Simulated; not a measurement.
## Single-point calculation of W

System: W (slab, 4 atoms in the cell).
Method: DFT, r2SCAN, plane waves, PAW, no spin polarisation.

The structure derives from an entry of the Crystallography Open Database. Figures and captions count atoms from 1; the log counts them from 0 in places.

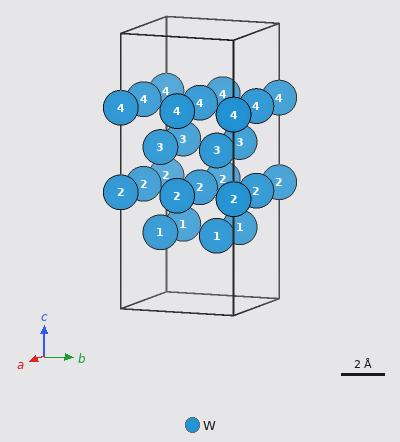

Figure 1. The structure as given in the input (spheres-only view of the 2 × 2 repeat of the cell, with the vacuum cut short, seen slightly off an axis; atoms are numbered from 1 in the order of the input). An atom can appear more than once, as a periodic image.

Input
```yaml
crystal:
  lattice:
    - [2.8405558791, 0.0, 0.0]
    - [0.0, 2.8405558791, 0.0]
    - [0.0, 0.0, 23.0257289734]
  atoms:
    - { symbol: W, position: [0.5, 0.5, 0.3691522648] }
    - { symbol: W, position: [0.0, 0.0, 0.4563840883] }
    - { symbol: W, position: [0.5, 0.5, 0.5440469034] }
    - { symbol: W, position: [0.0, 0.0, 0.6299593197] }
basis:
  ecutwfc: 500
  precision: f64
kpoints:
  mp_grid: { grid: [10, 10, 1] }
hamiltonian:
  xc: r2scan
scf:
  occupations: { method: gaussian, width: 0.1 }
  eigensolver: { kind: davidson }
output:
  forces: true
  eigenvalues: true
efield:
  axis: 3
  dipole_correction: true
  ramp_width: 0.04
```

Hardware: 2 threads of Intel Xeon @ 2.90GHz (Ice Lake), 32 GiB of memory available, shared host.

Launched with:
```bash
dft run input.yaml --threads 2 --pin off --max-ram 5120MiB --backend cpu --events-out ev --progress --plain --runs-dir out
```

What the program printed
```
Engine: dft, x86_64-unknown-linux-gnu
Pseudopotentials: kind: paw
Pseudopotential: W, paw, valence charge 14, recommended cutoff 500 eV (meta_gga), W.paw
Functional definition: r2SCAN
  parameter k0 = 0.174
  parameter k1 = 0.065
  parameter a1 = 4.9479
  exchange = r2scan_x(k0 = k0, k1 = k1, a1 = a1)
  correlation = r2scan_c
Crystal: 4 atoms, lattice volume = 185.789 Å³
Basis set: ecut = 500 eV, 4763 PW (Γ), exchange–correlation on 96×96×720 points (64 copies of the dense FFT grid, shifted against one another)
Bands: 34, of which v1, the nominal top of the filled ones, is band 28 counted from 1 (27 counted from 0)
Symmetry: 8 space group operations
Space group: P4mm (ITA 99), of the structure as read, at distance tolerance 5.7e-5 Å
k-points: 21 of 100
Non-local potential: W, projectors of the file, l = 0: 3, l = 1: 2, l = 2: 2, l = 3: 1
PAW form: soft (Blöchl's): semilocal exchange-correlation on the pseudo side does not see the compensation charge
PAW frozen core: W, regenerated for the run's functional (the file was generated under x = pbe(κ = 0.804, μ = 0.2195149727645171), c = pbe(β = 0.06672455060314922))
PAW one-centre angular grid: W, 590 points (default); XC on 160 Gauss nodes
Initial density: superposition of atomic densities (neutral atoms: chi_scale 0, normalization atom), corrected by the library's trained network
Initial wavefunctions: pseudopotential atomic-orbital guess
Functional: x = r2scan, c = r2scan; τ floored in thin density (d = 2e-4 eV/Å³)
SCF iter   1: F=—  HF=-41583.509451 eV  |F-HF|=—  |Δ(HF+E_count)|=         —  Δρ=1.53e-2  dr2=4.66e0  dr2_τ=2.28e-1  ethr=1.77e-3  p=0.001 e·Å  D=1.05e-3 V/Å  ΔV_dip=-0.02 eV  dr2_dipole=8.78e-5  V_vac-E_F(+/−)=4.89/4.92 eV  ⟨swp⟩=5.9  Hψ=2867  notcnv=0
efield: sawtooth ramp at fractional position 0.9796 (placed from the atoms, in the widest stretch of the axis that holds none; the zero of the levels goes with the place), width 0.0400; the density the first Hamiltonian is built on has a dipole p = 0.001 e·Å; the dipole correction subtracts the counter field D = 1.05e-3 V/Å, which shifts the + side's vacuum level by -0.02 eV against the − side's; the planar-averaged density in the ramp window peaks in size at 4.9e-6 e/Å³
preconditioner: auto → LDOS  [metal: Δε(μ)=0.026 eV  Ē_g=4.260 eV  σ=0.100 eV  W_gap=0.15  n_scr=28 (ndim 8)  ℏωp=13.3 eV  f_vac=0.563  D(μ)=7.63/eV (n_scr^D=62)  β→1.0]
SCF iter   2: F=—  HF=-41583.366325 eV  |F-HF|=—  |Δ(HF+E_count)|=   1.43e-1  Δρ=4.15e-3  dr2=1.77e-1  dr2_τ=3.06e-2  ethr=1.77e-3  p=0.001 e·Å  D=1.13e-3 V/Å  ΔV_dip=-0.03 eV  dr2_dipole=2.79e-5  V_vac-E_F(+/−)=4.72/4.75 eV  ⟨swp⟩=4.0  Hψ=1598  notcnv=0
SCF iter   3: F=—  HF=-41583.391486 eV  |F-HF|=—  |Δ(HF+E_count)|=   2.52e-2  Δρ=1.53e-3  dr2=3.48e-2  dr2_τ=5.67e-4  ethr=3.16e-4  p=0.002 e·Å  D=1.56e-3 V/Å  ΔV_dip=-0.04 eV  dr2_dipole=2.69e-5  V_vac-E_F(+/−)=4.74/4.78 eV  ⟨swp⟩=3.9  Hψ=1562  notcnv=0
iter 4 solved again at ethr=1.07e-6 eV; its pass at ethr=6.21e-5 eV (dr2=6.00e-4 eV) is discarded
SCF iter   4: F=—  HF=-41583.391143 eV  |F-HF|=—  |Δ(HF+E_count)|=   3.43e-4  Δρ=3.33e-4  dr2=1.73e-4  dr2_τ=2.57e-5  ethr=1.07e-6  p=0.002 e·Å  D=1.74e-3 V/Å  ΔV_dip=-0.04 eV  dr2_dipole=3.98e-6  V_vac-E_F(+/−)=4.71/4.75 eV  ⟨swp⟩=4.9  Hψ=3101  notcnv=0
eigensolver tolerance schedule: the retry pair's looser diagonalisation over-reported the residual by 2.46 of it (diagonalisation noise at 2.62 of the residual, at the tolerance the schedule requests for it); recorded, not acted on — ethr = c·dr2/N_el stays at c = 1.0e-1
SCF iter   5: F=—  HF=-41583.391219 eV  |F-HF|=—  |Δ(HF+E_count)|=   7.55e-5  Δρ=1.01e-4  dr2=2.85e-5  dr2_τ=2.93e-6  ethr=3.09e-7  p=0.002 e·Å  D=1.71e-3 V/Å  ΔV_dip=-0.04 eV  dr2_dipole=1.91e-6  V_vac-E_F(+/−)=4.71/4.74 eV  ⟨swp⟩=3.1  Hψ=1694  notcnv=0
SCF iter   6: F=—  HF=-41583.391227 eV  |F-HF|=—  |Δ(HF+E_count)|=   8.16e-6  Δρ=3.07e-5  dr2=3.53e-6  dr2_τ=1.75e-7  ethr=5.09e-8  p=0.002 e·Å  D=1.75e-3 V/Å  ΔV_dip=-0.04 eV  dr2_dipole=8.26e-8  V_vac-E_F(+/−)=4.70/4.74 eV  ⟨swp⟩=3.6  Hψ=1619  notcnv=0
SCF iter   7: F=—  HF=-41583.391228 eV  |F-HF|=—  |Δ(HF+E_count)|=   1.57e-6  Δρ=1.09e-5  dr2=5.98e-7  dr2_τ=2.70e-8  ethr=6.30e-9  p=0.002 e·Å  D=1.73e-3 V/Å  ΔV_dip=-0.04 eV  dr2_dipole=1.22e-8  V_vac-E_F(+/−)=4.71/4.75 eV  ⟨swp⟩=3.1  Hψ=1570  notcnv=0
SCF iter   8: F=-41583.391228 eV  HF=-41583.391228 eV  |F-HF|=1.73e-8  |Δ(HF+E_count)|=   1.12e-7  Δρ=3.24e-6  dr2=4.06e-8  dr2_τ=2.63e-9  ethr=1.07e-9  p=0.002 e·Å  D=1.73e-3 V/Å  ΔV_dip=-0.04 eV  dr2_dipole=5.50e-9  V_vac-E_F(+/−)=4.71/4.75 eV  ⟨swp⟩=3.4  Hψ=1530  notcnv=0
the search or the solves at the SCF's close seem to have found levels that the self-consistency loop had missed (the run counts 3). By its estimate they hold under 1e-12 electrons; where the run keeps them, the occupations were computed again with them
SCF 1 converged in 8 iterations: F = -41583.391228 eV  dr2 = 4.06e-8
  Residual-converged pass: ⟨swp⟩=4.9  Hψ=2097  notcnv=0  max |occ|·‖R‖ = 6.5e-6 eV (tolerance 6.7e-6 eV)  dr2=3.98e-8  dr2_τ=2.74e-9  dr2_onsite=2.45e-10  max |Δocc| = 1.9e-8
  greatest PAW one-centre occupation: 0.999 electrons in one spin orbital (limit 2), on the W atom at site 0 (counted from 0), in its partial waves of l = 0
SCF converged after 8 iterations
Free energy (F): -41583.391228 eV
Harris-Foulkes:  -41583.391228 eV  (|F-HF|=1.73e-8)
Internal energy: -41583.365276 eV  (E = F + TS)
E sigma→0 (E₀):  -41583.378252 eV
Entropy (-TS):   -0.025953 eV (-6.488 meV/atom)
Fermi energy:    4.577742 eV
Dipole field:    D = 0.001625 V/Å  (p = 0.001669 e·Å, saw-weighted, corrected)
Work function:   Φ+ = 4.7068 eV   Φ− = 4.7443 eV
Levels:          The Fermi level and band energies are counted from a zero that moves with the ramp; work functions are not
--- Per-component energies (eV) ---
  E_band       = -1352.729023
  E_kinetic    = 1790.513586
  E_local      = -60854.925134  (includes V_loc(G=0)·N_el)
  E_nonlocal   = 9.594532
  E_hartree    = 29605.183542
  E_xc         = -988.081419
  E_vxc        = -1029.076608  (∫ρ·V_xc dr)
  E_paw        = -34372.915765  (= ΣΔE_a)
  E_vpaw       = -533.063431  (= ΣTr[D̂ρ^β])
  E_aug_tail   = -0.000194  (compensation charges beyond the density's cutoff)
  E_vtau       = 53.860229  (kinetic-family band-sum trace: ∫τ·v_τ [+ j·A + Jᵃ·Aᵃ] dr)
  E_efield     = 0.000001  (sawtooth field / dipole correction)
  E_vefield    = -0.000691  (∫n·V_field dr)
  E_ewald      = 23229.617370
  E_core_change = -2.351795  (= ΣΔE_core)
  E_smearing   = -0.025953  (= −TS)
  E_closure    = -0.000000  (closes the sum)
  Σ components = -41583.391228   (vs F -41583.391228, Δ=0.00e0)
--- Forces (eV/Å), atoms counted from 1 ---
  atom   1  W      0.00000000     0.00000000     0.15337910
  atom   2  W      0.00000000     0.00000000    -0.14416367
  atom   3  W     -0.00000000     0.00000000    -0.02989873
  atom   4  W      0.00000000     0.00000000     0.02071123
  max |Σ_I F_I| component: 2.79e-5 eV/Å
--- Band table (eV; the first three rows and the last of 21) ---
  k-point 0: bands = ["-71.1649", "-71.1131", "-70.9168", "-70.8270", "-35.1443", "-34.9957", "-34.5531", "-34.4247", "-34.4247", "-34.3674", "-34.3674", "-34.1804", "-34.1804", "-34.1098", "-34.0027", "-34.0027", "-4.3214", "-2.6160", "-1.0134", "-0.9990", "-0.0311", "0.8305", "2.1604", "3.3870", "3.5982", "4.1623", "4.3405", "4.3405", "5.4486", "5.5236", "5.5236", "6.2760", "6.8967", "7.4449"]
  k-point 1: bands = ["-71.1603", "-71.1084", "-70.9119", "-70.8253", "-35.1219", "-34.9977", "-34.6181", "-34.4835", "-34.4123", "-34.3815", "-34.3581", "-34.2771", "-34.1769", "-34.0794", "-34.0608", "-34.0055", "-4.0296", "-2.3637", "-0.7674", "-0.7481", "0.1872", "1.0130", "2.2728", "3.3497", "3.6086", "3.8673", "4.4184", "4.4797", "5.0463", "5.4230", "5.5826", "5.8357", "6.8225", "6.9488"]
  k-point 2: bands = ["-71.1484", "-71.0959", "-70.8987", "-70.8212", "-35.0652", "-35.0156", "-34.7805", "-34.6461", "-34.4502", "-34.4260", "-34.3792", "-34.3324", "-34.1778", "-34.1676", "-34.0801", "-34.0149", "-3.2336", "-1.7587", "-0.3191", "-0.1965", "0.8590", "1.6751", "2.5790", "3.0583", "3.3865", "3.9262", "4.1388", "4.5959", "4.7313", "5.1064", "5.2361", "5.8040", "6.1667", "6.8290"]
  k-point 20: bands = ["-71.0762", "-71.0224", "-70.8173", "-70.7747", "-35.1203", "-35.1203", "-35.0074", "-35.0074", "-34.7493", "-34.7431", "-34.7431", "-34.7047", "-34.4917", "-34.4917", "-34.4053", "-34.3671", "-0.7091", "-0.7011", "0.1983", "0.1983", "0.5719", "0.5766", "1.6659", "1.6659", "4.0226", "4.0226", "6.4329", "6.4647", "7.2004", "7.2004", "8.6469", "8.6841", "8.9204", "8.9204"]
```

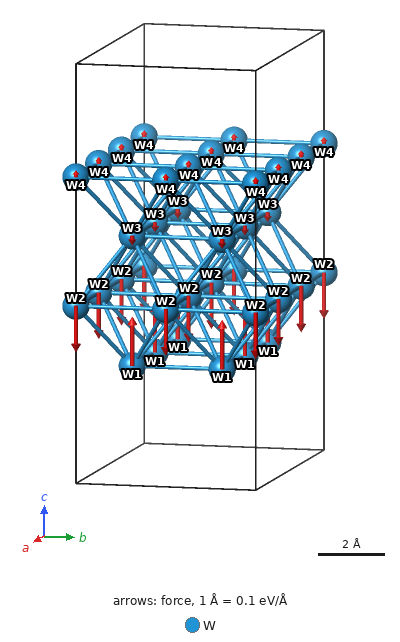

Figure 2. Forces on the atoms as red arrows (ball-and-stick view of the 3 × 2 repeat of the cell, with the vacuum cut short, seen slightly off an axis; atoms are numbered from 1 in the order of the input). The largest act on W1 (0.15 eV/Å); W2 (0.14 eV/Å). The geometry is not a stationary point of this energy.

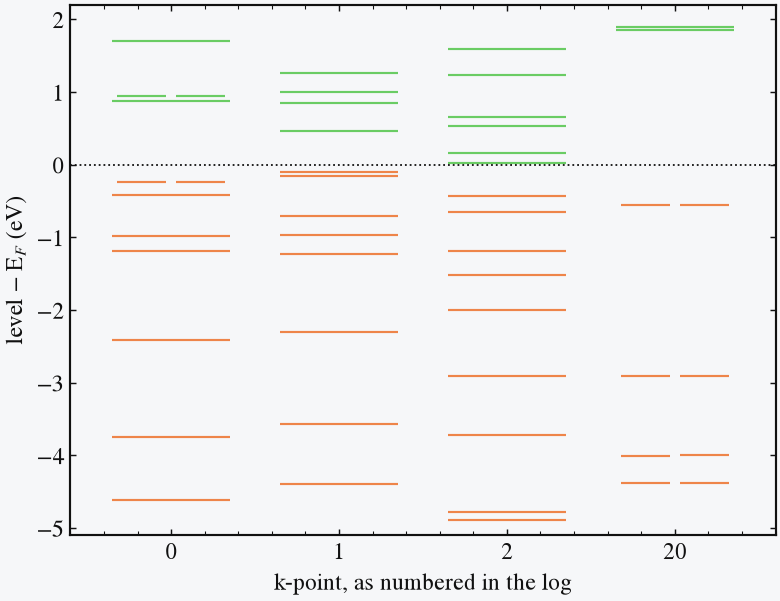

Figure 3. Kohn–Sham levels near the Fermi level (dotted) at the few k-points that the log prints; levels within 0.02 eV of each other stand side by side. The system is metallic on the full mesh.

Key numbers

- outcome: converged
- electrons treated: 56
- free energy: −41583.3912 eV
- Fermi energy: 4.578 eV
- gap on the k-point mesh: none (metallic)
- largest force (length of the vector): 0.153 eV/Å
- wall time: 16 s (CPU time 32 s)
- peak memory: 0.91 GiB

Notes

Settings chosen away from the usual ones: scf.eigensolver.kind set to davidson; basis.precision set to f64. Spin–orbit coupling is left out, which matters for W.
